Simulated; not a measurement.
**Geometry relaxation, with input and output: Ta₂O₅ (part 1 of 2)**

The run: geometry relaxation of Ta₂O₅ (7 atoms in the cell). Method and program: DFT r2SCAN, scalar-relativistic, plane waves, PAW, no spin polarisation.

The structure derives from an entry of the Crystallography Open Database. It belongs to a series of runs on one base structure; here: the database's cell, atoms relaxed. Figures and captions count atoms from 1; the log counts them from 0 in places.

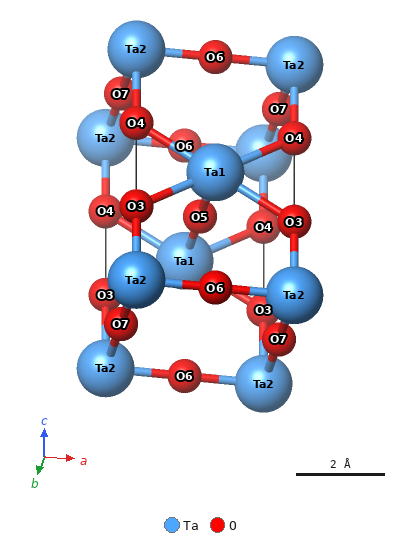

The structure as given in the input (ball-and-stick view of the cell of the calculation, seen at an oblique angle; atoms are numbered from 1 in the order of the input). An atom can appear more than once, as a periodic image.

### Summary

- outcome: converged
- space group (tolerance 0.01 Å): Pmmm (47)
- electrons treated: 56
- free energy: −22737.6593 eV
- Fermi energy: 9.133 eV
- gap on the k-point mesh: 0.56 eV
- pressure: 2.61 GPa
- final volume: 89.09 Å³
- largest force (length of the vector) at the end: 0.001 eV/Å
- final cell: a = 3.677 Å, b = 3.897 Å, c = 6.217 Å, α = 90.00°, β = 90.00°, γ = 90.00°
- hardware: 2 threads of Intel Xeon @ 2.50GHz (Skylake/Cascade Lake), 32 GiB of memory available, shared host
- wall time: 65 s (CPU time 2.1 min)
- peak memory: 0.76 GiB

### Notes

Warnings of the run: the SCF threshold is looser than advised for the printed stress. Spin–orbit coupling is left out, which matters for Ta.

### The input
```yaml
crystal:
  lattice:
    - [3.677, 0.0, 0.0]
    - [0.0, 3.897, 0.0]
    - [0.0, 0.0, 6.217]
  atoms:
    - { symbol: Ta, position: [0.5, 0.0, 0.5] }
    - { symbol: Ta, position: [0.0, 0.0, 0.0] }
    - { symbol: O, position: [0.0, 0.0, 0.319] }
    - { symbol: O, position: [0.0, 0.0, 0.681] }
    - { symbol: O, position: [0.5, 0.5, 0.5] }
    - { symbol: O, position: [0.5, 0.0, 0.0] }
    - { symbol: O, position: [0.0, 0.5, 0.0] }
basis:
  ecutwfc: 500
kpoints:
  mp_grid: { grid: [8, 8, 6] }
hamiltonian:
  xc: r2scan
scf:
  occupations: { method: gaussian, width: 0.02 }
output:
  forces: true
  stress: true
  eigenvalues: true
relax:
  adjacent_minimum: "off"
  f_tol: 0.01
  max_steps: 40
```

Launched with:
```bash
dft run input.yaml --threads 2 --pin off --max-ram 5120MiB --backend cpu --events-out ev --progress --plain --runs-dir out
```

### Output
```
Warning: output.stress: scf.convergence.dr2_threshold = 1e-7 eV (the SCF's general default) is looser than the 7e-10 eV advised for a printed stress (1e-10 eV for each atom of the cell: 7). What an SCF threshold leaves in a stress goes as its square root, and in the free energy as the threshold itself, and one threshold admits the most on a small cell: of the crystals measured, under no hybrid functional and no lock of the moments, on runs that ended without the residual-converged pass, on stresses that held no estimate of that error, the worst erred by over 100 MPa in a component at 1e-7 eV an atom and by under 5 at 1e-10. Every solve of this run answers to scf.convergence.dr2_threshold, and the tensor of one is reported: a single SCF on the reported geometry and on this run's grids (its basis.xc_grid and basis.ecutrho_ratio typed), with scf.convergence.dr2_threshold at 7e-10 eV or tighter, prints it and tightens no other solve. Else set scf.convergence.dr2_threshold to 7e-10 eV or tighter. The threshold is an SCF's pass mark: one that does not reach it within its budget of iterations ends unconverged, or closes short of it on a stop that the run arms, and scf.convergence.dr2_threshold's page says what that costs each kind of run
Engine: dft, x86_64-unknown-linux-gnu
Pseudopotentials: kind: paw
Pseudopotential: Ta, paw, valence charge 13, recommended cutoff 500 eV (meta_gga), Ta.paw
Pseudopotential: O, paw, valence charge 6, recommended cutoff 500 eV (meta_gga), O.paw
Functional definition: r2SCAN
  parameter k0 = 0.174
  parameter k1 = 0.065
  parameter a1 = 4.9479
  exchange = r2scan_x(k0 = k0, k1 = k1, a1 = a1)
  correlation = r2scan_c
Crystal: 7 atoms, lattice volume = 89.085 Å³
Basis set: ecut = 500 eV, 2257 PW (Γ), exchange–correlation on 108×120×192 points (64 copies of the dense FFT grid, shifted against one another)
Bands: 35, of which v1, the nominal top of the filled ones, is band 28 counted from 1 (27 counted from 0)
Symmetry: 8 space group operations
Space group: Pmmm (ITA 47), of the structure as read, at distance tolerance 4.5e-5 Å
k-points: 100 of 384
Non-local potential: Ta, projectors of the file, l = 0: 3, l = 1: 2, l = 2: 2, l = 3: 1
Non-local potential: O, projectors of the file, l = 0: 2, l = 1: 2, l = 2: 1
PAW form: soft (Blöchl's): semilocal exchange-correlation on the pseudo side does not see the compensation charge
PAW frozen core: Ta, regenerated for the run's functional (the file was generated under x = pbe(κ = 0.804, μ = 0.2195149727645171), c = pbe(β = 0.06672455060314922))
PAW frozen core: O, regenerated for the run's functional (the file was generated under x = pbe(κ = 0.804, μ = 0.2195149727645171), c = pbe(β = 0.06672455060314922))
PAW one-centre angular grid: Ta, 590 points (default); XC on 160 Gauss nodes
PAW one-centre angular grid: O, 302 points (default); XC on 160 Gauss nodes
Initial density: superposition of atomic densities (neutral atoms: chi_scale 0, normalization atom), corrected by the library's trained network
Initial wavefunctions: pseudopotential atomic-orbital guess
Functional: x = r2scan, c = r2scan; τ floored in thin density (d = 2e-4 eV/Å³)
SCF iter   1: F=—  HF=-22737.619186 eV  |F-HF|=—  |Δ(HF+E_count)|=         —  Δρ=1.67e-2  dr2=3.53e-1  dr2_τ=5.33e-1  ethr=1.77e-3  ⟨swp⟩=6.2  Hψ=14552  notcnv=0
preconditioner: auto → Resta (q_TF=auto, 2.525 Å⁻¹)  ε∞=5.5  [insulator: Δε(μ)=1.140 eV  Ē_g=11.793 eV  σ=0.020 eV  W_gap=1.00  n_scr=20 (ndim 8)  ℏωp=24.9 eV  f_vac=0.093  D(μ)=0.00/eV (n_scr^D=0)  ε∞_Penn≈5.5]
SCF iter   2: F=—  HF=-22737.648122 eV  |F-HF|=—  |Δ(HF+E_count)|=   2.89e-2  Δρ=7.86e-3  dr2=3.43e-2  dr2_τ=1.59e-2  ethr=6.30e-4  ⟨swp⟩=2.8  Hψ=6548  notcnv=0  defer=232
SCF iter   3: F=—  HF=-22737.647368 eV  |F-HF|=—  |Δ(HF+E_count)|=   7.54e-4  Δρ=3.59e-3  dr2=1.18e-2  dr2_τ=7.94e-4  ethr=6.12e-5  ⟨swp⟩=2.3  Hψ=5070  notcnv=0  defer=232
SCF iter   4: F=—  HF=-22737.646147 eV  |F-HF|=—  |Δ(HF+E_count)|=   1.22e-3  Δρ=9.90e-4  dr2=9.72e-4  dr2_τ=1.45e-4  ethr=2.12e-5  ⟨swp⟩=2.0  Hψ=5196  notcnv=0  defer=232
SCF iter   5: F=—  HF=-22737.646092 eV  |F-HF|=—  |Δ(HF+E_count)|=   5.46e-5  Δρ=4.60e-4  dr2=1.94e-4  dr2_τ=2.50e-5  ethr=1.74e-6  ⟨swp⟩=2.0  Hψ=5215  notcnv=0  defer=232
SCF iter   6: F=—  HF=-22737.646105 eV  |F-HF|=—  |Δ(HF+E_count)|=   1.31e-5  Δρ=1.64e-4  dr2=2.52e-5  dr2_τ=2.77e-6  ethr=3.46e-7  ⟨swp⟩=2.0  Hψ=5125  notcnv=0  defer=232
SCF iter   7: F=—  HF=-22737.646108 eV  |F-HF|=—  |Δ(HF+E_count)|=   2.65e-6  Δρ=8.77e-5  dr2=5.58e-6  dr2_τ=8.87e-7  ethr=4.50e-8  ⟨swp⟩=2.0  Hψ=5256  notcnv=0  defer=232
SCF iter   8: F=-22737.646108 eV  HF=-22737.646108 eV  |F-HF|=2.29e-8  |Δ(HF+E_count)|=   7.35e-8  Δρ=2.03e-5  dr2=3.59e-7  dr2_τ=4.06e-8  ethr=4.46e-9  ⟨swp⟩=10.4  Hψ=15406  notcnv=0
SCF 1 converged in 8 iterations: F = -22737.646108 eV  dr2 = 3.59e-7
  greatest PAW one-centre occupation: 0.998 electrons in one spin orbital (limit 2), on the Ta atom at site 0 (counted from 0), in its partial waves of l = 0
relax step   1: F+E_penalty+E_count = -22737.64610803 eV  Δ(F+E_penalty+E_count) = +0.000e0 eV  max|allowed force component| = 7.846e-1 eV/Å  Δτ_max = 0.0000 Å  (8 SCF iters, dr2 threshold 2.50e-6 eV, accepted)
Initial density: handed on by an earlier stage of this run
Initial wavefunctions: those handed on with the density
iter 1 solved again at ethr=8.69e-6 eV; its pass at ethr=3.10e-3 eV (dr2=4.87e-3 eV) is discarded
SCF iter   1: F=—  HF=-22737.655332 eV  |F-HF|=—  |Δ(HF+E_count)|=         —  Δρ=1.76e-3  dr2=5.12e-3  dr2_τ=4.43e-2  ethr=8.69e-6  ⟨swp⟩=2.0  Hψ=10838  notcnv=0  defer=231
preconditioner: auto → Resta (q_TF=auto, 2.525 Å⁻¹)  ε∞=5.7  [insulator: Δε(μ)=0.509 eV  Ē_g=11.505 eV  σ=0.020 eV  W_gap=1.00  n_scr=20 (ndim 8)  ℏωp=24.9 eV  f_vac=0.096  D(μ)=0.00/eV (n_scr^D=0)  ε∞_Penn≈5.7]
SCF iter   2: F=—  HF=-22737.658286 eV  |F-HF|=—  |Δ(HF+E_count)|=   2.95e-3  Δρ=8.71e-4  dr2=1.16e-3  dr2_τ=5.39e-5  ethr=8.69e-6  ⟨swp⟩=2.0  Hψ=5704  notcnv=0  defer=231
SCF iter   3: F=—  HF=-22737.658060 eV  |F-HF|=—  |Δ(HF+E_count)|=   2.26e-4  Δρ=2.70e-4  dr2=1.06e-4  dr2_τ=1.37e-5  ethr=2.08e-6  ⟨swp⟩=2.0  Hψ=4645  notcnv=0  defer=231
SCF iter   4: F=—  HF=-22737.658046 eV  |F-HF|=—  |Δ(HF+E_count)|=   1.44e-5  Δρ=1.24e-4  dr2=1.85e-5  dr2_τ=1.67e-6  ethr=6.87e-8  ⟨swp⟩=8.2  Hψ=16746  notcnv=0
SCF iter   5: F=-22737.658041 eV  HF=-22737.658043 eV  |F-HF|=2.46e-6  |Δ(HF+E_count)|=   2.73e-6  Δρ=5.08e-5  dr2=4.53e-6  dr2_τ=3.25e-7  ethr=3.31e-8  ⟨swp⟩=5.2  Hψ=13116  notcnv=0
SCF 2 converged in 5 iterations: F = -22737.658041 eV  dr2 = 4.53e-6
relax step   2: F+E_penalty+E_count = -22737.65804060 eV  Δ(F+E_penalty+E_count) = -1.193e-2 eV  max|allowed force component| = 2.394e-1 eV/Å  Δτ_max = 0.0220 Å  (5 SCF iters, dr2 threshold 3.85e-5 eV, accepted)
SCF iter   1: F=—  HF=-22737.659099 eV  |F-HF|=—  |Δ(HF+E_count)|=         —  Δρ=4.19e-4  dr2=2.52e-4  dr2_τ=2.45e-3  ethr=5.10e-6  ⟨swp⟩=2.0  Hψ=7500  notcnv=0  defer=180
preconditioner: auto → Resta (q_TF=auto, 2.525 Å⁻¹)  ε∞=5.7  [insulator: Δε(μ)=0.581 eV  Ē_g=11.512 eV  σ=0.020 eV  W_gap=1.00  n_scr=20 (ndim 8)  ℏωp=24.9 eV  f_vac=0.095  D(μ)=0.00/eV (n_scr^D=0)  ε∞_Penn≈5.7]
SCF iter   2: F=—  HF=-22737.659299 eV  |F-HF|=—  |Δ(HF+E_count)|=   2.01e-4  Δρ=2.15e-4  dr2=5.72e-5  dr2_τ=2.95e-6  ethr=4.51e-7  ⟨swp⟩=2.0  Hψ=6034  notcnv=0  defer=178
SCF iter   3: F=-22737.659287 eV  HF=-22737.659289 eV  |F-HF|=1.79e-6  |Δ(HF+E_count)|=   1.03e-5  Δρ=5.57e-5  dr2=3.01e-6  dr2_τ=6.01e-7  ethr=6.40e-9  ⟨swp⟩=8.4  Hψ=16913  notcnv=0
SCF 3 converged in 3 iterations: F = -22737.659287 eV  dr2 = 3.01e-6
relax step   3: F+E_penalty+E_count = -22737.65928736 eV  Δ(F+E_penalty+E_count) = -1.247e-3 eV  max|allowed force component| = 1.569e-4 eV/Å  Δτ_max = 0.0052 Å  (3 SCF iters, dr2 threshold 3.58e-6 eV, accepted)
iter 1 solved again at ethr=5.37e-9 eV; its pass at ethr=3.10e-3 eV (dr2=3.01e-6 eV) is discarded
SCF iter   1: F=—  HF=-22737.659289 eV  |F-HF|=—  |Δ(HF+E_count)|=         —  Δρ=5.57e-5  dr2=3.01e-6  dr2_τ=6.01e-7  ethr=5.37e-9  ⟨swp⟩=1.0  Hψ=9400  notcnv=0
preconditioner: auto → Resta (q_TF=auto, 2.525 Å⁻¹)  ε∞=5.7  [insulator: Δε(μ)=0.567 eV  Ē_g=11.510 eV  σ=0.020 eV  W_gap=1.00  n_scr=20 (ndim 8)  ℏωp=24.9 eV  f_vac=0.095  D(μ)=0.00/eV (n_scr^D=0)  ε∞_Penn≈5.7]
SCF iter   2: F=—  HF=-22737.659289 eV  |F-HF|=—  |Δ(HF+E_count)|=   1.23e-7  Δρ=2.55e-5  dr2=7.75e-7  dr2_τ=8.04e-8  ethr=5.37e-9  ⟨swp⟩=2.0  Hψ=4697  notcnv=0
SCF iter   3: F=—  HF=-22737.659289 eV  |F-HF|=—  |Δ(HF+E_count)|=   8.20e-8  Δρ=1.19e-5  dr2=2.49e-7  dr2_τ=1.69e-8  ethr=1.38e-9  ⟨swp⟩=2.1  Hψ=3910  notcnv=0
SCF iter   4: F=-22737.659289 eV  HF=-22737.659289 eV  |F-HF|=2.04e-9  |Δ(HF+E_count)|=   4.54e-8  Δρ=3.96e-6  dr2=1.40e-8  dr2_τ=1.18e-9  ethr=1.79e-10  ⟨swp⟩=6.0  Hψ=13327  notcnv=0
SCF 4 converged in 4 iterations: F = -22737.659289 eV  dr2 = 1.40e-8
relax step   4: F+E_penalty+E_count = -22737.65928890 eV  Δ(F+E_penalty+E_count) = -1.538e-6 eV  max|allowed force component| = 8.566e-4 eV/Å  Δτ_max = 0.0000 Å  (4 SCF iters, accepted)
iter 1 solved again at ethr=2.50e-11 eV; its pass at ethr=3.10e-3 eV (dr2=1.40e-8 eV) is discarded
SCF iter   1: F=—  HF=-22737.659289 eV  |F-HF|=—  |Δ(HF+E_count)|=         —  Δρ=3.96e-6  dr2=1.40e-8  dr2_τ=1.18e-9  ethr=2.50e-11  ⟨swp⟩=1.0  Hψ=14303  notcnv=0
preconditioner: auto → Resta (q_TF=auto, 2.525 Å⁻¹)  ε∞=5.7  [insulator: Δε(μ)=0.564 eV  Ē_g=11.510 eV  σ=0.020 eV  W_gap=1.00  n_scr=20 (ndim 8)  ℏωp=24.9 eV  f_vac=0.095  D(μ)=0.00/eV (n_scr^D=0)  ε∞_Penn≈5.7]
SCF iter   2: F=-22737.659289 eV  HF=-22737.659289 eV  |F-HF|=2.22e-10  |Δ(HF+E_count)|=  7.09e-10  Δρ=2.26e-6  dr2=5.91e-9  dr2_τ=3.20e-10  ethr=2.50e-11  ⟨swp⟩=3.3  Hψ=8718  notcnv=0
SCF 5 converged in 2 iterations: F = -22737.659289 eV  dr2 = 5.91e-9
```

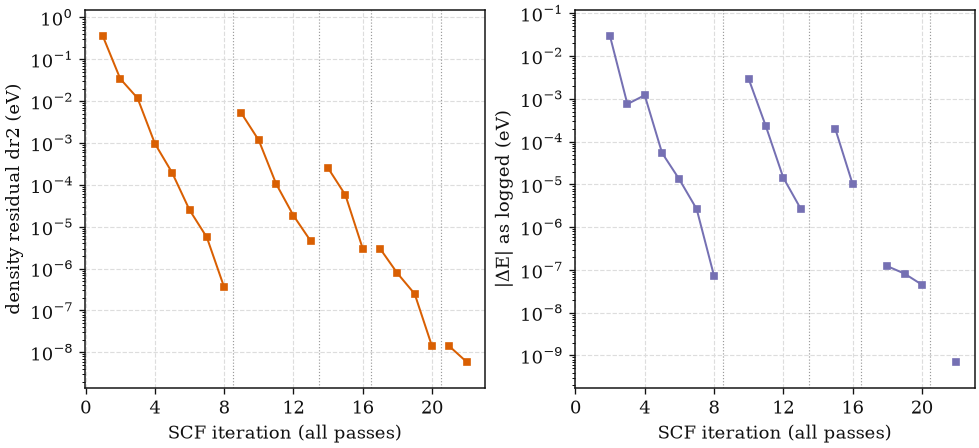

Convergence of the self-consistent field: density residual dr2 and size of the energy change against the SCF iteration. Dotted lines part the SCF passes that the log prints in full.
